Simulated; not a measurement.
# Charge state +1 of V_N-Pt_Ga in GaN (F-43m), part 2 of 2

Wanted: the geometry of V_N-Pt_Ga at charge +1 in GaN (F-43m), and the states that it brings. We take a cell of 54 host atoms with 1 site emptied and Pt put on another atom's site.

Plane-wave PAW DFT, r2SCAN; relaxation and single points of a defect supercell at fixed charge in a uniform background.

So far: The structure; Relaxing the atoms, r2SCAN.

## (2) Relaxing the atoms, r2SCAN (continued)

Level of this step: plane-wave PAW DFT, r2SCAN; relaxation of all atoms of a defect supercell at fixed charge in a uniform background; PAW set soft_1.

Relaxation path:

```
step  energy less that of the first step (eV)  largest force component (eV/Å)
   1                                   0.0000                          2.0370
   2                                  -1.2533                          0.8816
   3                                  -1.5741                          0.3598
   4                                  -1.6538                          0.5078
   5                                  -1.8064                          0.6623
   6                                  -1.9655                          0.2459
   7                                  -1.9956                          0.1138
   8                                  -1.9989                          0.0589
   9                                  -1.9996                          0.0095
  10                                  -1.9996                          0.0095
  11                                  -1.9996                          0.0035
  12                                  -1.9996                          0.0009
```

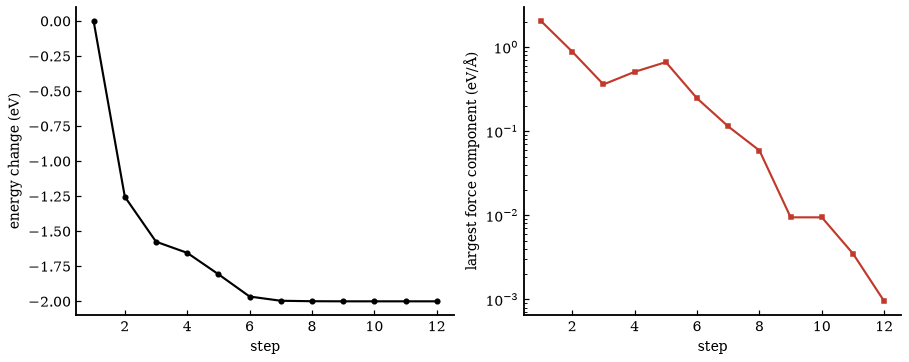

Energy and largest force along the relaxation.

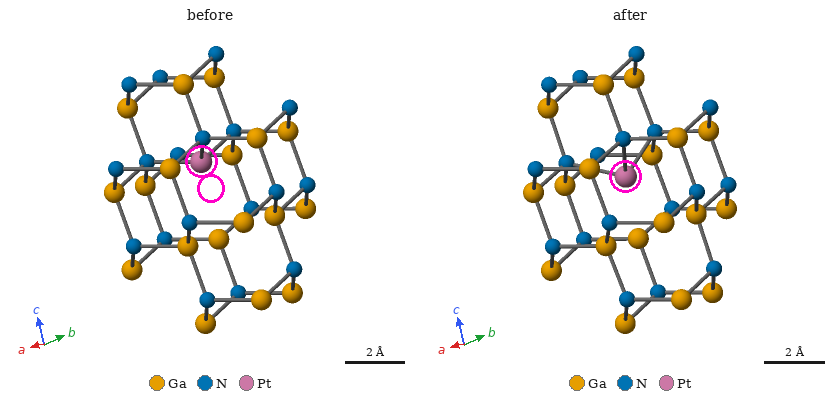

Before and after: the atoms that start within 5 Å of the centre. Pt28, which moves most, is ringed if it is among them. A ring with no atom in it marks the empty centre.

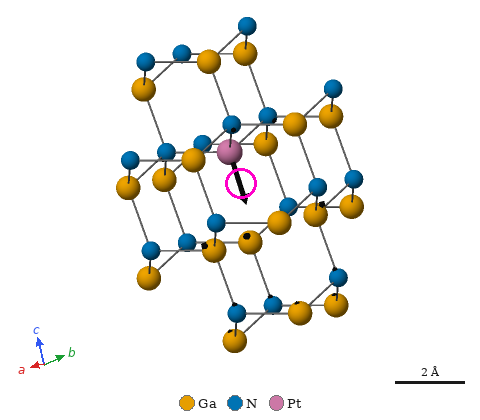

Displacements in the relaxation from the typed sites near the centre, exaggerated, the mean shift taken out; the longest in the cell stands for 0.51 Å. A ring marks the centre wherever it is empty.

The atoms that moved most (Å, from the sites as typed, ahead of the random displacement, the mean shift of all atoms taken out):

```
atom      dx      dy      dz  length
Pt28  -0.315  -0.288   0.288   0.515
Ga44   0.003   0.081   0.000   0.081
Ga27   0.005  -0.002  -0.079   0.079
Ga32   0.079   0.000  -0.003   0.079
 N43   0.031   0.025  -0.030   0.050
 N26   0.030   0.029  -0.025   0.049
 N31   0.025   0.028  -0.028   0.047
 N12  -0.005  -0.040   0.003   0.040
```

The largest force component ends at 0.0009 eV/Å, within the tolerance of 0.02 eV/Å. The energy fell by 2.00 eV, counted from the randomly displaced start.

The atoms nearest to the centre after the run:

```
atom  distance (Å)
Pt28         0.456
 N24         2.446
 N12         2.452
 N29         2.454
Ga27         2.467
Ga44         2.472
Ga32         2.475
 N22         3.335
Ga23         3.337
 N39         3.339
Ga11         3.340
Ga17         3.342
Ga40         3.342
 N10         3.343
Ga34         3.343
Ga46         3.346
```

## (3) Single point

This run also reports how far each state near the gap is spread, and the spin density at the nuclei.

Input file qp1_M1.point/input.yaml:

```yaml
crystal:
  checkpoint: "../qp1_M1.relax.run"
  host: checkpoint
total_charge: 1
basis:
  ecutwfc: 500
  xc_grid: 2
hamiltonian:
  xc: r2scan
  pseudopotentials: { kind: paw, paw: { folder: soft_1 } }
kpoints:
  mp_grid: { grid: [2, 2, 2], shift: [0.5, 0.5, 0.5] }
magnetization:
  spin_polarized: true
  initial_magnetization: 1
  spin_locking: { lock_magnetization: hard }
scf:
  occupations: { method: fixed }
  max_iter: 80
output:
  forces: true
  eigenvalues: true
  charged_corrections:
    epsilon: 6.0
    static_epsilon: 10.56
    defect_position: [0.375, 0.375, 0.541667]
  eigenstates: { localisation: true }
  populations: true
  efg: {}
  band_densities: [{ bands: [v1, v1] }, { bands: [c1, c1] }]
  write_density: true
  write_potential: true
  volumetric_format: npy
checkpoint:
  read: "../qp1_M1.relax.run"
  write: "../qp1_M1.point.run"
  compress: false
  write_wavefunctions: false
  write_every: 100000
```

The run is started by

```bash
dft run input.yaml --threads 4 --pin off --max-ram 15073MiB --backend cpu --events-out ev --progress --plain --runs-dir out
```

Numbers of over 12 decimals in the logs are rounded to 6 here.

What it wrote:

```text
[...]
crystal.checkpoint: the structure is that of <dir>, a `relax` run, at its step 12: its result, under r2scan at a charge of 1 e; 53 atoms read, 0 with a starting moment; crystal.structure_sha256 for this input is
Pt: output.efg is read without spin–orbit coupling, which moves field gradients at and beside such atoms by some per cent and up to a factor of two; PAW files take it under magnetization.noncollinear and magnetization.spin_orbit
[...]
Crystal: 53 atoms, lattice volume = 614.353 Å³
Basis set: ecut = 500 eV, 15593 PW (Γ), exchange–correlation on 144×144×144 points (8 copies of the dense FFT grid, shifted against one another)
Bands: 296, of which v1, the nominal top of the filled ones, is band 243 counted from 1 (242 counted from 0)
Symmetry: 1 space group operations
[...]
k-points: 4 of 8 (time reversal used)
[...]
Stability of the state it starts from, as read at its close in the collinear treatment: not read, because the mixer in use, unlike msr1, does not test its closes by its own steps (another_mixer); its run was given moments
Starting moments: Σ|m| = 1 μB on 53 of 53 sites; this step starts from the density that it was given
[...]
SCF iter   1: F=—  HF=-121129.575037 eV  |F-HF|=—  |Δ(HF+E_count)|=         —  Δρ=8.70e-7 (↑8.59e-7 ↓8.70e-7)  dr2=1.48e-8  dr2_τ=1.09e-10  dr2_m=1.20e-11  M=1.000 μB ∫|m|=2.461 μB  β_m=1.20  ethr=9.63e-12  ⟨swp⟩=3.0  Hψ=5859  notcnv=0
[...]
SCF iter   2: F=-121129.575037 eV  HF=-121129.575037 eV  |F-HF|=1.19e-9  |Δ(HF+E_count)|=   2.37e-9  Δρ=6.71e-7 (↑6.67e-7 ↓6.71e-7)  dr2=9.13e-9  dr2_τ=6.01e-11  dr2_m=1.83e-12  M=1.000 μB ∫|m|=2.461 μB  ethr=3.04e-12  ⟨swp⟩=5.0  Hψ=10160  notcnv=0
SCF 1 converged in 2 iterations: F = -121129.575037 eV  dr2 = 9.13e-9
[...]
this state was not tested for a lower state beside it, because the mixer in use, unlike msr1, does not test its closes by its own steps (another_mixer; see scf.mixing.algorithm and scf.lower_state_search)
SCF converged after 2 iterations
Magnetization: 1.0000 μB (243.0000 up, 242.0000 down)
Absolute magnetization: 2.4950 μB (∫|ρ↑−ρ↓|, with the PAW one-centre terms)
[...]
Per-site moments (μB) at R_I (Å): [(4.923879247170419e-6, 0.802583), (0.000423775, 0.799556), (6.960526210640918e-5, 0.800384), [... 50 left out ...]
Free energy (F): -121129.575037 eV
[...]
Internal energy: -121129.575037 eV  (E = F + TS)
E sigma→0 (E₀):  -121129.575037 eV
Fermi energy:    9.832102 (↑ 9.832102, ↓ 9.812350) eV
[...]
--- Forces (eV/Å), atoms counted from 1 ---
  atom   1  Ga    -0.00000098     0.00010388    -0.00000572
  atom   2  N     -0.00007951    -0.00003684     0.00023183
  [... 9 atoms left out ...]
  atom  12  N      0.00049549    -0.00057805    -0.00070221
  [... 9 atoms left out ...]
  atom  22  N      0.00025262    -0.00006060     0.00008527
  atom  23  Ga     0.00009910    -0.00000376     0.00014686
  atom  24  N     -0.00000651    -0.00004394    -0.00014625
  [... 2 atoms left out ...]
  atom  27  Ga    -0.00011366    -0.00037136    -0.00016423
  atom  28  Pt    -0.00007234     0.00095696     0.00022824
  atom  29  N      0.00002267     0.00003433    -0.00018075
  [... 2 atoms left out ...]
  atom  32  Ga     0.00003616    -0.00016434    -0.00006443
  [... 6 atoms left out ...]
  atom  39  N     -0.00044011     0.00028951     0.00012873
  [... 4 atoms left out ...]
  atom  44  Ga     0.00060458    -0.00042581    -0.00060670
  [... 9 atoms left out ...]
  max |Σ_I F_I| component: 7.16e-4 eV/Å
--- PAW observables at the nuclei: V_zz in 10²¹ V/m², potentials from the cell's mean, atoms counted from 1 ---
  [... 22 lines on atoms farther from the defect left out ...]
  atom  12  N  V_zz =    +4.679616   η = 0.0414   by run symmetry: allowed
            electrostatic potential = -517.605209 V   contact ρ = 1413.565007 e/Å³   contact ρ_s (e/Å³): all electrons +0.779176, valence +1.043861
  [... 18 lines on atoms farther from the defect left out ...]
  atom  22  N  V_zz =    +1.169962   η = 0.2402   by run symmetry: allowed
[...]
atom  23  Ga V_zz =    -1.342371   η = 0.5417   by run symmetry: allowed
[...]
atom  24  N  V_zz =    +4.960364   η = 0.0162   by run symmetry: allowed
[...]
atom  27  Ga V_zz =   +12.204522   η = 0.1549   by run symmetry: allowed
[...]
atom  28  Pt V_zz =    +6.536502   η = 0.5796   by run symmetry: allowed
[...]
atom  29  N  V_zz =    +4.642438   η = 0.0303   by run symmetry: allowed
[...]
atom  32  Ga V_zz =   +12.190256   η = 0.1613   by run symmetry: allowed
[...]
atom  39  N  V_zz =    +1.259679   η = 0.2256   by run symmetry: allowed
[...]
atom  44  Ga V_zz =   +12.484893   η = 0.1488   by run symmetry: allowed
[...]
--- Charged-cell corrections in eV (Makov–Payne, q = +1.000 e, ε = 6.000 of the electrons, 10.560 with the ions) ---
[...]
E_corr1          = +0.407697  (monopole, q²α_M/2εL)
  F Makov-Payne    = n/a  (the rows are of the electrons' constant alone; dft place-levels tells what screens the charge)
[...]
--- Band table (eV; the first three rows and the last of 8) ---
[...]
[... further k-points left out ...]
--- Löwdin populations: 53 sites ---
  site symbol       q [e]    m [muB]
     0     Ga     12.1480    -0.0002
     1      N      5.7965     0.0006
  [... 9 atoms left out ...]
    11      N      5.7328     0.2985
  [... 9 atoms left out ...]
    21      N      5.7825     0.0545
    22     Ga     12.1653     0.0059
    23      N      5.7251    -0.2157
  [... 2 atoms left out ...]
    26     Ga     12.3446     0.1285
    27     Pt     17.1698     0.2709
    28      N      5.7328     0.3118
  [... 2 atoms left out ...]
    31     Ga     12.3480    -0.1281
  [... 6 atoms left out ...]
    38      N      5.7812     0.0491
  [... 4 atoms left out ...]
    43     Ga     12.3408     0.1197
  [... 9 atoms left out ...]
  spilling = 0.001786 (of n_electrons = 485.000000)
--- Band densities, each state counted as filled ---
  window                                       electrons  max residual (eV)  cut levels
  bands: [v1, v1]                    1.000000 + 1.000000             1.4e-5           0
  bands: [c1, c1]                    1.000000 + 1.000000             1.4e-5           0
```

Run time: 2.1 min. Hardware: 4 threads of Arm Neoverse V2, shared host; peak memory 4.8 GiB; 7.8 min of CPU time.

From eigenstates.tsv, first k-point; energies on the run's zero. The participation number counts the atoms that a state is spread over, of 53; bands count from 0.

```
spin  band  energy (eV)  occupation  participation  largest share on  share
down   236        8.909        1.00           19.0              Pt28   0.16
down   237        9.038        1.00           33.1               N29   0.07
down   238        9.055        1.00           25.1              Pt28   0.10
down   239        9.364        1.00           19.9              Pt28   0.15
down   240        9.451        1.00           29.8               N29   0.06
down   241        9.528        1.00           24.7              Pt28   0.13
down   242       10.290        0.00            7.7              Pt28   0.30
down   243       10.553        0.00            6.4              Pt28   0.32
down   244       12.655        0.00           51.4              Ga27   0.03
down   245       13.720        0.00           19.5              Ga27   0.14
down   246       13.977        0.00           16.1              Ga32   0.15
  up   237        8.999        1.00           31.2               N29   0.07
  up   238        9.007        1.00           34.5               N29   0.06
  up   239        9.332        1.00           19.1              Pt28   0.16
  up   240        9.423        1.00           30.7               N41   0.05
  up   241        9.479        1.00           27.5              Pt28   0.11
  up   242        9.629        1.00            8.3              Pt28   0.27
  up   243       10.306        0.00            6.5              Pt28   0.31
  up   244       12.620        0.00           50.7              Ga27   0.04
  up   245       13.557        0.00           17.0              Ga27   0.16
  up   246       13.918        0.00           15.1              Ga44   0.17
  up   247       14.073        0.00           20.8              Ga32   0.12
```

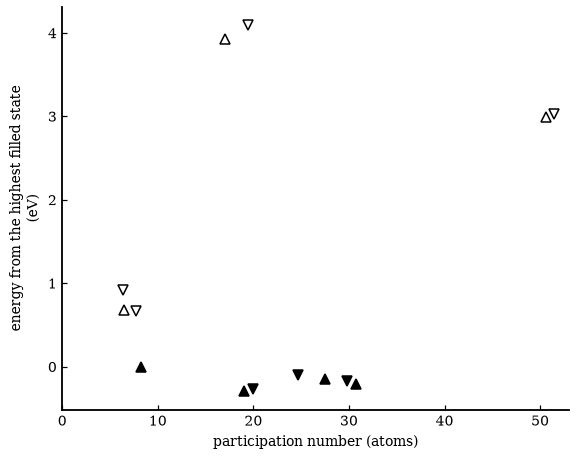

States next to the filling edge at the first k-point: energy against spread. Filled marks are occupied, open marks empty; triangles up and down are the spins.

Under r2SCAN at the first k-point of a 2×2×2 shifted mesh, the highest filled state is spin up, spread over 8 of 53 atoms, and the lowest empty one, 0.66 eV above it, is spin down, spread over 8 of 53 atoms.

Valence electrons by atom (Löwdin), nearest atoms first, with the excess over far atoms of the same element, which can also hold differences between inequivalent host sites (the log counts sites from 0):

```
atom  distance from the centre (Å)  electrons  excess
Pt28                          0.46     17.170       -
 N24                          2.45      5.725  -0.071
 N12                          2.45      5.733  -0.063
 N29                          2.45      5.733  -0.063
Ga27                          2.47     12.345   0.195
Ga44                          2.47     12.341   0.191
Ga32                          2.47     12.348   0.198
 N22                          3.33      5.783  -0.013
```

The largest moments in the atoms' spheres: Pt28 0.21, N29 0.21, N12 0.20, N24 -0.13, N10 0.04, N22 0.04 μB.

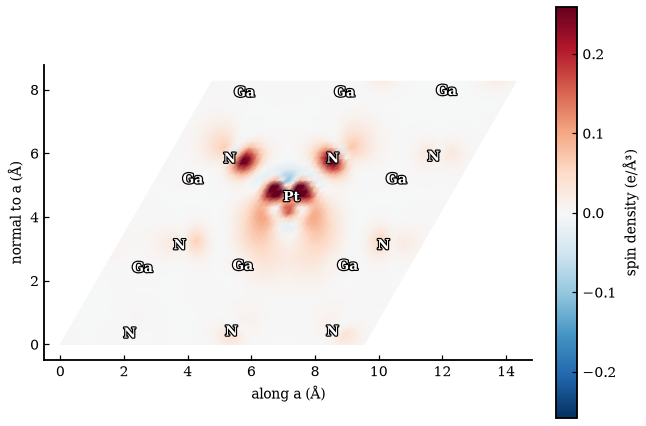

Spin density in the ac plane at fractional y = 0.375, through the centre, with atoms of Ga and N and Pt within 0.45 Å of it.

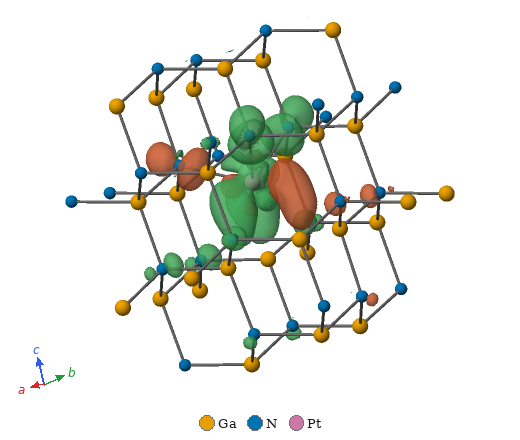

Surfaces of spin density = ±0.047 e/Å³, which hold about 50 % of the integral of its size. The two colours are the two signs. Atoms within 5.5 Å of the centre are drawn.

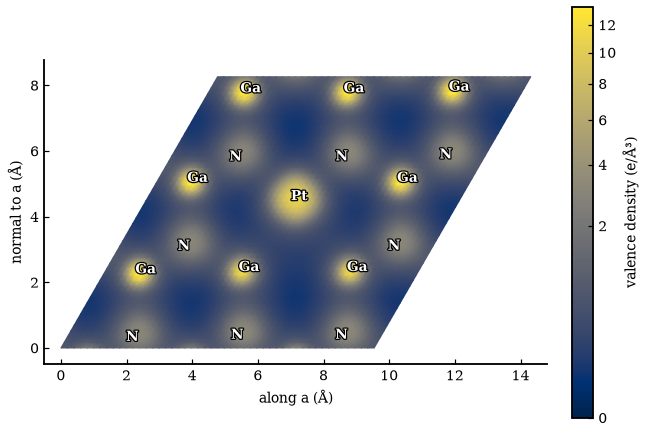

Valence density in the ac plane at fractional y = 0.375, through the centre, with atoms of Ga and N and Pt within 0.45 Å of it. It is the smooth field of the valence electrons, not physical close to the nuclei. The colour scale is stretched toward low values.

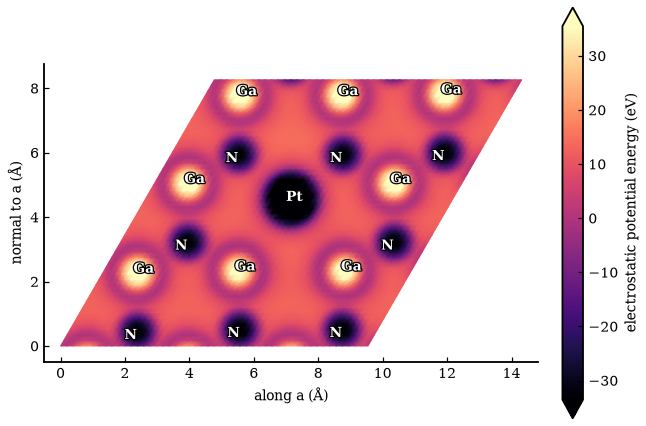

Electrostatic potential energy in the ac plane at fractional y = 0.375, through the centre, with atoms of Ga and N and Pt within 0.45 Å of it. With pseudopotentials it is smooth inside the atoms' cores, unlike the true potential.

From the caveats of place-levels on the r2SCAN run of this state at a 2×2×2 shifted mesh, each cut to its opening words:

- charge +1 (1 μB): it parts from the run at its places by a charge that spreads by about 1.4 Å along one vector (1.3 Å or more is wide), by its potential at epsilon 6, taken for [...]
- charge +1 (1 μB): its displacements don't fall off away from the defect: farther atoms stand 0.016 Å off the host's places
- charge +1 (1 μB): flagged: stability check not made

## (4) Summary of results

| Item | Value |
| --- | --- |
| charge | +1 |
| total moment | 1.00 μB, locked in the input |
| energy gained in the first finished relaxation of this state as set up | 2.00 eV, from the randomly displaced start |
| largest displacement from the ideal sites | 0.51 Å |
| atoms nearest to the centre | Pt 0.46, N 2.45, N 2.45, N 2.45, Ga 2.47, Ga 2.47, Ga 2.47 Å |
| correction by place-levels, image charge and alignment (r2SCAN) | 0.33 eV |
| highest filled state at the first k-point | spin up, spread over 8 of 53 atoms |
| lowest empty state at the first k-point | 0.66 eV above it, spin down, spread over 8 of 53 atoms |
| largest moment in an atom's sphere | 0.21 μB on Pt28; 2 others come within a tenth of that |

In words: At charge +1 the cell relaxes by 2.00 eV from its start (a figure that depends in part on that start) in its first finished relaxation; after the last one (r2SCAN) atoms stand up to 0.51 Å from the ideal sites; at the first k-point the highest filled state is spread over 8 of 53 atoms and the lowest empty one lies 0.66 eV above it. place-levels (r2SCAN) holds charge +1 at 1 μB, and puts (+2/+1) at -0.15 eV and (+1/0) at 0.19 eV above the valence top, with a gap of 2.17 eV. The energy fell by 2.000 eV from the randomly displaced start; against the sites as typed, Pt28 ends farthest off, by 0.51 Å, once the mean shift is taken out. Against a neutral run at the same places, place-levels reads the difference in charge as wide (1.44 Å where it is widest against the cell, wide from 1.35 Å); the carrier so read can be that of either run. Limits: r2SCAN makes the gap too small and tends to spread out bound carriers; spin–orbit coupling, which can matter with heavy atoms, is left out.

[Logs are printed without paths, hosts, clocks, repeated set-up lines and the standing remarks that a program may print on its own settings, such as how far it seeks lower states.]

[Hosts, paths, dates, database ids (printed as entryN), source tags and the programs' standing remarks are cut or masked in the printed files.]

[A defect's name tells the site on which it was built; relaxed atoms can leave that site.]

[For some hosts the program warned that the k-mesh of the response run may be too coarse for force constants and the static dielectric constant; such warnings are not shown here.]
